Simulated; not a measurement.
**Geometry relaxation of W**

- system: W (Im-3m, 4 atoms in the cell)
- method: DFT r2SCAN, scalar-relativistic, plane waves, PAW, no spin polarisation

The structure derives from a Materials Project entry. It belongs to a series of runs on one base structure; here: 0 of 4 W sites taken by Ta, cell and atoms relaxed. Figures and captions count atoms from 1; the log counts them from 0 in places.

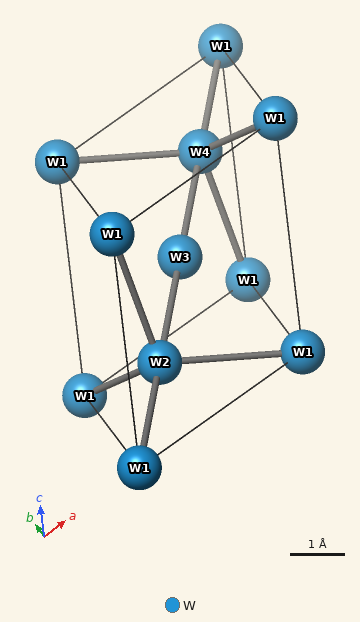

The starting structure (ball-and-stick view of the cell of the calculation, seen slightly off an axis; atoms are numbered from 1 in the order of the input). Near neighbours in the crystal (not all of them lie inside the picture): W has 8 W at 2.74 Å.

### Input file
```yaml
crystal:
  lattice:
    - [0.0, -3.1684010702, 3.1684010702]
    - [3.1684010702, -3.1684010702, 0.0]
    - [3.1684010702, 0.0, 3.1684010702]
  atoms:
    - { symbol: W, position: [0.0, 0.0, 0.0] }
    - { symbol: W, position: [0.25, 0.25, 0.25] }
    - { symbol: W, position: [0.5, 0.5, 0.5] }
    - { symbol: W, position: [0.75, 0.75, 0.75] }
basis:
  ecutwfc: 500
kpoints:
  mp_grid: { grid: [12, 12, 12] }
hamiltonian:
  xc: r2scan
scf:
  occupations: { method: gaussian, width: 0.1 }
output:
  forces: true
  stress: true
  eigenvalues: true
  write_density: true
  write_potential: true
  elf: true
  volumetric_format: npy
relax:
  adjacent_minimum: "off"
  f_tol: 0.015
  max_steps: 60
  cell: { stress_tol: 0.15 }
```

Run as:
```bash
dft run input.yaml --threads 1 --pin off --max-ram 2560MiB --backend cpu --events-out ev --progress --plain --runs-dir out
```

### What the program printed
```
Engine: dft, x86_64-unknown-linux-gnu
Pseudopotentials: kind: paw
Pseudopotential: W, paw, valence charge 14, recommended cutoff 500 eV (meta_gga), W.paw
Functional definition: r2SCAN
  parameter k0 = 0.174
  parameter k1 = 0.065
  parameter a1 = 4.9479
  exchange = r2scan_x(k0 = k0, k1 = k1, a1 = a1)
  correlation = r2scan_c
Crystal: 4 atoms, lattice volume = 63.614 Å³
Basis set: ecut = 500 eV, 1639 PW (Γ), exchange–correlation on 144×144×144 points (64 copies of the dense FFT grid, shifted against one another)
Bands: 34, of which v1, the nominal top of the filled ones, is band 28 counted from 1 (27 counted from 0)
Symmetry: 192 space group operations
Space group: Im-3m (ITA 229), of the structure as read, at distance tolerance 4.0e-5 Å
k-points: 72 of 1728
Non-local potential: W, projectors of the file, l = 0: 3, l = 1: 2, l = 2: 2, l = 3: 1
PAW form: soft (Blöchl's): semilocal exchange-correlation on the pseudo side does not see the compensation charge
PAW frozen core: W, regenerated for the run's functional (the file was generated under x = pbe(κ = 0.804, μ = 0.2195149727645171), c = pbe(β = 0.06672455060314922))
PAW one-centre angular grid: W, 590 points (default); XC on 160 Gauss nodes
Initial density: superposition of atomic densities (neutral atoms: chi_scale 0, normalization atom), corrected by the library's trained network
Initial wavefunctions: pseudopotential atomic-orbital guess
Functional: x = r2scan, c = r2scan; τ floored in thin density (d = 2e-4 eV/Å³)
SCF iter   1: F=—  HF=-41589.129672 eV  |F-HF|=—  |Δ(HF+E_count)|=         —  Δρ=6.32e-3  dr2=8.19e-3  dr2_τ=2.10e-1  ethr=1.77e-3  ⟨swp⟩=4.9  Hψ=9566  notcnv=0
preconditioner: auto → Kerker (q_TF=auto, 2.671 Å⁻¹)  [metal: Δε(μ)=0.026 eV  Ē_g=5.544 eV  σ=0.100 eV  W_gap=0.15  n_scr=14 (ndim 8)  ℏωp=22.8 eV  f_vac=0.000  D(μ)=1.70/eV (n_scr^D=14)]
SCF iter   2: F=—  HF=-41589.196791 eV  |F-HF|=—  |Δ(HF+E_count)|=   6.71e-2  Δρ=4.24e-3  dr2=3.21e-3  dr2_τ=6.89e-4  ethr=1.46e-5  ⟨swp⟩=2.0  Hψ=4823  notcnv=0  defer=1
SCF iter   3: F=—  HF=-41589.199378 eV  |F-HF|=—  |Δ(HF+E_count)|=   2.59e-3  Δρ=3.16e-4  dr2=1.82e-5  dr2_τ=3.67e-5  ethr=5.73e-6  ⟨swp⟩=3.0  Hψ=4667  notcnv=0  defer=4
SCF iter   4: F=—  HF=-41589.199374 eV  |F-HF|=—  |Δ(HF+E_count)|=   4.68e-6  Δρ=1.07e-4  dr2=2.66e-6  dr2_τ=7.54e-7  ethr=3.25e-8  ⟨swp⟩=3.0  Hψ=4672  notcnv=0  defer=4
SCF iter   5: F=—  HF=-41589.199378 eV  |F-HF|=—  |Δ(HF+E_count)|=   4.59e-6  Δρ=3.16e-5  dr2=2.29e-7  dr2_τ=5.24e-8  ethr=4.75e-9  ⟨swp⟩=2.0  Hψ=4069  notcnv=0  defer=4
SCF iter   6: F=-41589.199379 eV  HF=-41589.199379 eV  |F-HF|=2.28e-9  |Δ(HF+E_count)|=   2.69e-7  Δρ=5.43e-6  dr2=8.45e-9  dr2_τ=7.81e-10  ethr=1.79e-10  ⟨swp⟩=12.1  Hψ=15823  notcnv=0
SCF 1 converged in 6 iterations: F = -41589.199379 eV  dr2 = 8.45e-9
  greatest PAW one-centre occupation: 0.999 electrons in one spin orbital (limit 2), on the W atom at site 3 (counted from 0), in its partial waves of l = 0
relax step   1: F+E_penalty+E_count = -41589.19937858 eV  Δ(F+E_penalty+E_count) = +0.000e0 eV  max|allowed force component| = 1.773e-28 eV/Å  Δτ_max = 0.0000 Å  P = +0.095 GPa  Ω = 63.614 Å³  (6 SCF iters, dr2 threshold 1.00e-7 eV, accepted)
Initial density: handed on by an earlier stage of this run
Initial wavefunctions: pseudopotential atomic-orbital guess (no wavefunctions were taken with the density)
iter 1 solved again at ethr=2.57e-9 eV; its pass at ethr=3.10e-3 eV (dr2=1.44e-6 eV) is discarded
SCF iter   1: F=—  HF=-41589.199378 eV  |F-HF|=—  |Δ(HF+E_count)|=         —  Δρ=5.43e-6  dr2=8.46e-9  dr2_τ=8.03e-10  ethr=2.57e-9  ⟨swp⟩=4.3  Hψ=17964  notcnv=0
preconditioner: auto → Kerker (q_TF=auto, 2.671 Å⁻¹)  [metal: Δε(μ)=0.021 eV  Ē_g=5.569 eV  σ=0.100 eV  W_gap=0.12  n_scr=14 (ndim 8)  ℏωp=22.8 eV  f_vac=0.000  D(μ)=1.66/eV (n_scr^D=14)]
SCF iter   2: F=—  HF=-41589.199379 eV  |F-HF|=—  |Δ(HF+E_count)|=   1.92e-7  Δρ=3.49e-6  dr2=3.51e-9  dr2_τ=3.21e-10  ethr=1.51e-11  ⟨swp⟩=2.1  Hψ=3446  notcnv=0
SCF iter   3: F=-41589.199379 eV  HF=-41589.199379 eV  |F-HF|=2.91e-11  |Δ(HF+E_count)|=   1.11e-9  Δρ=2.07e-7  dr2=8.72e-12  dr2_τ=2.95e-12  ethr=1.00e-12  ⟨swp⟩=6.3  Hψ=14696  notcnv=0
SCF 2 converged in 3 iterations: F = -41589.199379 eV  dr2 = 8.72e-12
relax step   2: F+E_penalty+E_count = -41589.19937858 eV  Δ(F+E_penalty+E_count) = -1.070e-9 eV  max|allowed force component| = 1.419e-28 eV/Å  Δτ_max = 0.0000 Å  P = +0.095 GPa  Ω = 63.614 Å³  stress off target by 9.52e-2 GPa  SCF on the basis re-selected at this cell (its energy is not comparable with the rows above)  (3 SCF iters)
```

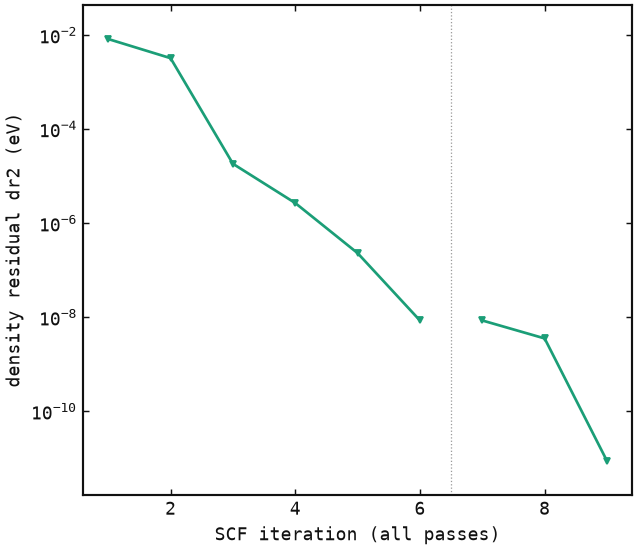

Convergence of the self-consistent field: density residual dr2 against the SCF iteration. The dotted lines part the SCF passes of the relaxation: geometry steps, rejected trials and re-solves on a re-selected basis. The passes take 6 and 3 iterations.

```
basis re-selected at this cell: Δ(F+E_penalty+E_count) = -1.070e-9 eV, ΔP = -0.000 GPa vs the last step (what re-selecting the basis moved, of the pressure what is left beyond the Pulay correction that the steps carried, after the strain that the cell walked since its last selection, with what the two solves' SCF thresholds leave and, on support functions, any second-order correction that the steps lacked; it is no measure of the basis error at this ecutwfc). This SCF's stress stands 9.52e-2 GPa from its target on what of the cell is left free (relax.cell.stress_tol is 1.50e-1 GPa) and its largest allowed force component is 1.42e-28 eV/Å (relax.f_tol is 1.50e-2 eV/Å): within both
SCF converged after 3 iterations
Free energy (F): -41589.199379 eV
Harris-Foulkes:  -41589.199379 eV  (|F-HF|=2.91e-11)
Internal energy: -41589.191062 eV  (E = F + TS)
E sigma→0 (E₀):  -41589.195220 eV
Entropy (-TS):   -0.008317 eV (-2.079 meV/atom)
Fermi energy:    22.414535 eV
--- Per-component energies (eV) ---
  E_band       = -388.386265
  E_kinetic    = 1803.084160
  E_local      = -2406.099576  (includes V_loc(G=0)·N_el)
  E_nonlocal   = 3.826296
  E_hartree    = 864.925592
  E_xc         = -996.603164
  E_vxc        = -1040.105916  (∫ρ·V_xc dr)
  E_paw        = -34372.500476  (= ΣΔE_a)
  E_vpaw       = -532.571064  (= ΣTr[D̂ρ^β])
  E_aug_tail   = -0.000224  (compensation charges beyond the density's cutoff)
  E_vtau       = 53.628769  (kinetic-family band-sum trace: ∫τ·v_τ [+ j·A + Jᵃ·Aᵃ] dr)
  E_ewald      = -6483.471874
  E_core_change = -2.351795  (= ΣΔE_core)
  E_smearing   = -0.008317  (= −TS)
  E_closure    = 0.000000  (closes the sum)
  Σ components = -41589.199379   (vs F -41589.199379, Δ=0.00e0)
--- Forces (eV/Å), atoms counted from 1 ---
  atom   1  W      0.00000000     0.00000000    -0.00000000
  atom   2  W      0.00000000     0.00000000     0.00000000
  atom   3  W      0.00000000     0.00000000     0.00000000
  atom   4  W      0.00000000     0.00000000     0.00000000
  max |Σ_I F_I| component: 2.09e-27 eV/Å
--- Stress (GPa, compression-positive) ---
        0.095187       0.000000      -0.000000
        0.000000       0.095187       0.000000
       -0.000000      -0.000000       0.095187
  P = ⅓ Tr σ = 0.0952 GPa (0.952 kbar)
--- Band table (eV; the first three rows and the last of 72) ---
  k-point 0: bands = ["-53.6537", "-53.4967", "-53.4967", "-53.3986", "-17.5133", "-17.5133", "-17.5133", "-17.2500", "-17.2500", "-17.2500", "-17.2500", "-17.2500", "-17.2500", "-16.5640", "-16.5640", "-16.5640", "12.2866", "16.3932", "16.3932", "19.2146", "19.2146", "19.2146", "19.2146", "19.2146", "19.2146", "21.0971", "21.0971", "21.0971", "24.9233", "24.9233", "25.9933", "25.9933", "25.9933", "25.9933"]
  k-point 1: bands = ["-53.6500", "-53.4975", "-53.4970", "-53.4013", "-17.5163", "-17.5163", "-17.4830", "-17.4178", "-17.3342", "-17.3342", "-17.1583", "-17.1583", "-17.0720", "-16.6053", "-16.5681", "-16.5681", "12.4185", "16.4805", "16.4805", "18.7008", "19.0121", "19.0121", "19.4247", "19.4247", "19.4768", "21.0360", "21.0360", "21.2461", "24.8569", "24.8569", "25.9499", "25.9499", "25.9544", "25.9544"]
  k-point 2: bands = ["-53.6393", "-53.5010", "-53.4965", "-53.4093", "-17.5506", "-17.5246", "-17.5246", "-17.4073", "-17.4073", "-17.3967", "-17.0634", "-17.0634", "-16.9113", "-16.7218", "-16.5806", "-16.5806", "12.8020", "16.7358", "16.7358", "18.1823", "18.8622", "18.8622", "19.3170", "19.5894", "19.5894", "20.8469", "20.8469", "21.6936", "24.7160", "24.7160", "24.9708", "25.8154", "25.8154", "25.8446"]
  k-point 71: bands = ["-53.5119", "-53.5119", "-53.5119", "-53.5119", "-17.6911", "-17.6911", "-17.6911", "-17.6911", "-17.0172", "-17.0172", "-17.0172", "-17.0172", "-16.7211", "-16.7211", "-16.7211", "-16.7211", "16.5236", "16.5236", "16.5236", "16.5236", "19.6983", "19.6983", "19.6983", "19.6983", "20.2485", "20.2485", "20.2485", "20.2485", "23.5230", "23.5230", "23.5230", "23.5230", "26.4540", "26.4540"]
--- Relaxed structure (1 steps of the walk, 1 accepted, 1 SCFs on fresh bases) ---
  F+E_penalty+E_count = -41589.19937858 eV   max|allowed force component| = 1.419e-28 eV/Å   (the final SCF, on the basis selected at the relaxed cell)
  cell:  # Å, volume = 63.6137 Å³
    - [0.0, -3.1684010702, 3.1684010702]
    - [3.1684010702, -3.1684010702, 0.0]
    - [3.1684010702, 0.0, 3.1684010702]
  atoms:
    - { symbol: W, position: [0.0, 0.0, 0.0] }
    - { symbol: W, position: [0.24999999999999997, 0.24999999999999997, 0.24999999999999997] }
    - { symbol: W, position: [0.49999999999999994, 0.49999999999999994, 0.49999999999999994] }
    - { symbol: W, position: [0.7499999999999999, 0.7499999999999999, 0.7499999999999999] }
```

### Trajectory as extended XYZ (Å, eV, eV/Å), 2 frames, from step=1 to step=2
```
4
Lattice="0.0000 -3.1684 3.1684 3.1684 -3.1684 0.0000 3.1684 0.0000 3.1684" Properties=species:S:1:pos:R:3:forces:R:3 step=1 energy=-41589.19938 pressure_GPa=0.10
W     0.0000    0.0000    0.0000    0.0000   0.0000   0.0000
W     1.5842   -1.5842    1.5842    0.0000   0.0000   0.0000
W     3.1684   -3.1684    3.1684    0.0000   0.0000   0.0000
W     4.7526   -4.7526    4.7526    0.0000   0.0000   0.0000
4
Lattice="0.0000 -3.1684 3.1684 3.1684 -3.1684 0.0000 3.1684 0.0000 3.1684" Properties=species:S:1:pos:R:3:forces:R:3 step=2 energy=-41589.19938 pressure_GPa=0.10
W     0.0000    0.0000    0.0000    0.0000   0.0000   0.0000
W     1.5842   -1.5842    1.5842    0.0000   0.0000   0.0000
W     3.1684   -3.1684    3.1684    0.0000   0.0000   0.0000
W     4.7526   -4.7526    4.7526    0.0000   0.0000   0.0000
```

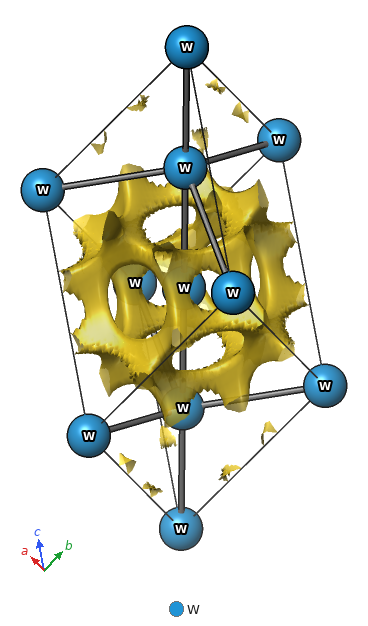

Isosurface of the electron localisation function at 0.45 (yellow), seen at an oblique angle. Only the valence region is drawn (cores and ρ < 0.01 e/Å³ removed). Sticks mark near contacts. The outline is the calculation cell. Values along the shortest contacts: W–W (2.74 Å): the ELF is about 0.40 at the midpoint, as expected for nearly free electrons, as in a simple metal. Core electrons are frozen (PAW), so the fields are smoothed inside the atomic spheres.

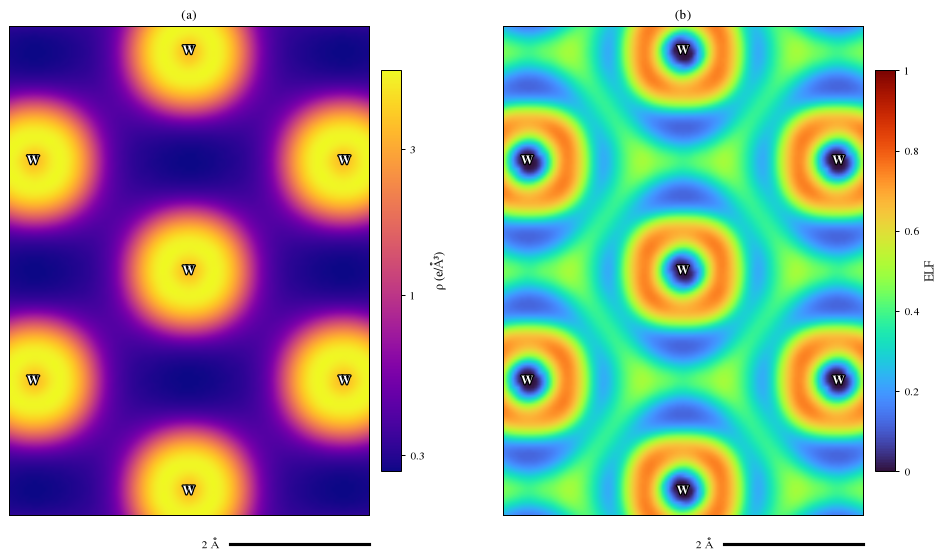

(a) valence electron density; (b) ELF on the (011̄) plane of the calculation cell. W–W (2.74 Å): the density is about 0.41 e/Å³ at the midpoint; the ELF is about 0.40 at the midpoint (metallic bonding. Away from the nuclei the density in this plane falls to 0.27 e/Å³ at its lowest. The strong features right at W lie inside the PAW spheres (semicore, d or f shells) and say nothing about bonding.

### Results in brief

- outcome: converged
- space group (tolerance 0.01 Å): Im-3m (229)
- electrons treated: 56
- free energy: −41589.1994 eV
- Fermi energy: 22.415 eV
- gap on the k-point mesh: none (metallic)
- pressure: 0.10 GPa
- final volume: 63.61 Å³
- largest force (length of the vector) at the end: under 0.001 eV/Å
- final cell: a = 4.481 Å, b = 4.481 Å, c = 4.481 Å, α = 60.00°, β = 60.00°, γ = 60.00°
- hardware: 1 thread of Intel Xeon @ 2.50GHz (Skylake/Cascade Lake), 192 GiB of memory available, shared host
- wall time: 48 s
- peak memory: 0.7 GiB

Spin–orbit coupling is left out, which matters for W.
